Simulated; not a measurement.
The input:

```
crystal:
  lattice:
    - [-2.56693486, 2.56693486, 2.1377695667]
    - [2.56693486, -2.56693486, 2.1377695667]
    - [2.56693486, 2.56693486, -2.1377695667]
  atoms:
    - { symbol: Cr, position: [0.6659402689, 0.1659402689, 0.8318805378] }
    - { symbol: Cr, position: [0.1659402689, 0.3340597311, 0.5] }
    - { symbol: Cr, position: [0.3340597311, 0.8340597311, 0.1681194622] }
    - { symbol: Cr, position: [0.8340597311, 0.6659402689, 0.5] }
    - { symbol: B, position: [0.25, 0.25, 0.0] }
    - { symbol: B, position: [0.75, 0.75, 0.0] }
basis:
  ecutwfc: 420
kpoints:
  mp_grid: { grid: [12, 12, 12] }
  band_path:
    path:
      - [[0.0, 0.0, 0.0], [0.0, 0.0, 0.5], [-0.5, 0.5, 0.5], [0.0, 0.0, 0.0], [0.42339321, 0.42339321, -0.42339321]]
      - [[-0.42339321, 0.57660679, 0.42339321], [-0.5, 0.5, 0.5]]
      - [[0.0, 0.0, 0.5], [0.25, 0.25, 0.25], [0.0, 0.5, 0.0], [0.0, 0.0, 0.0]]
    npoints: 14
hamiltonian:
  xc: lda
scf:
  occupations: { method: gaussian, width: 0.1 }
  n_extra_bands: 15
output:
  forces: true
  stress: true
  eigenvalues: true
  populations: true
  dos: { projected: true, de: 0.02, nscf_kmesh: { grid: [15, 15, 15] } }
  bader: true
  write_density: true
  write_potential: true
  elf: true
  volumetric_format: npy
```

Launched with:
```bash
dft run input.yaml --threads 1 --pin off --max-ram 2560MiB --backend cpu --events-out ev --progress --plain --runs-dir out
```

What does the calculation give for the electronic structure? The path is Γ–X–M–Γ–Z|Z0–M|X–P–N–Γ.

A metal: 3 bands cross the Fermi level along this path. The last band that the electron count would fill rises to 0.29 eV above the Fermi level at P, leaving holes there, and the next band dips to 0.28 eV below it between X and M, holding electrons: an overlap of 0.56 eV. Bands cross the Fermi level on Γ–X, X–M, M–Γ, Γ–Z, Z0–M, X–P and N–Γ, and not on P–N. At P the nearest levels lie 1.32 eV below and 0.29 eV above the Fermi level.

The run has no spin polarisation, so a magnetic state may lie lower. The cell is at −16 GPa in this functional.

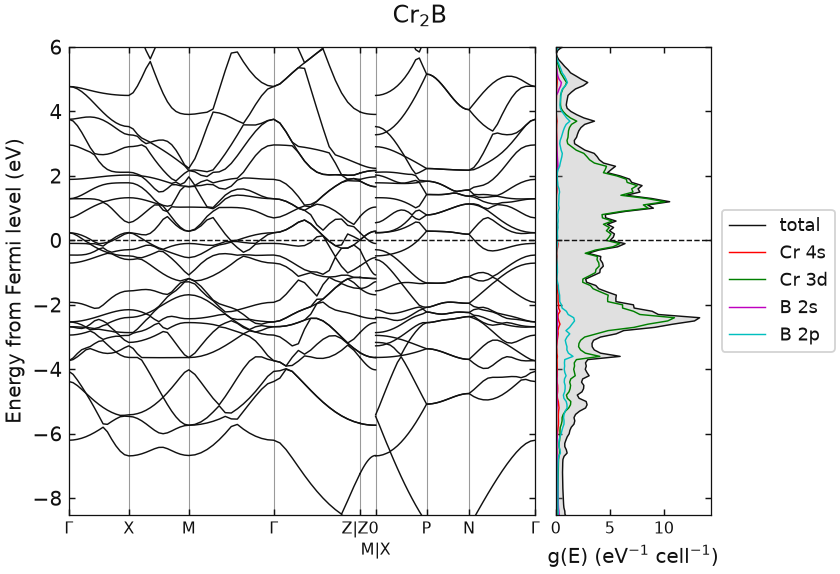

Band structure and density of states. Energies are counted from the Fermi level. The partial curves are projected on Löwdin-orthogonalised atomic shells.

Run time: the LDA single point behind this (6 atoms in its input) needed 90 s (wall time) on one thread of Intel Xeon at 2.7 GHz, with a peak memory of 0.72 GiB. The host was shared with other jobs. The program was a development build.
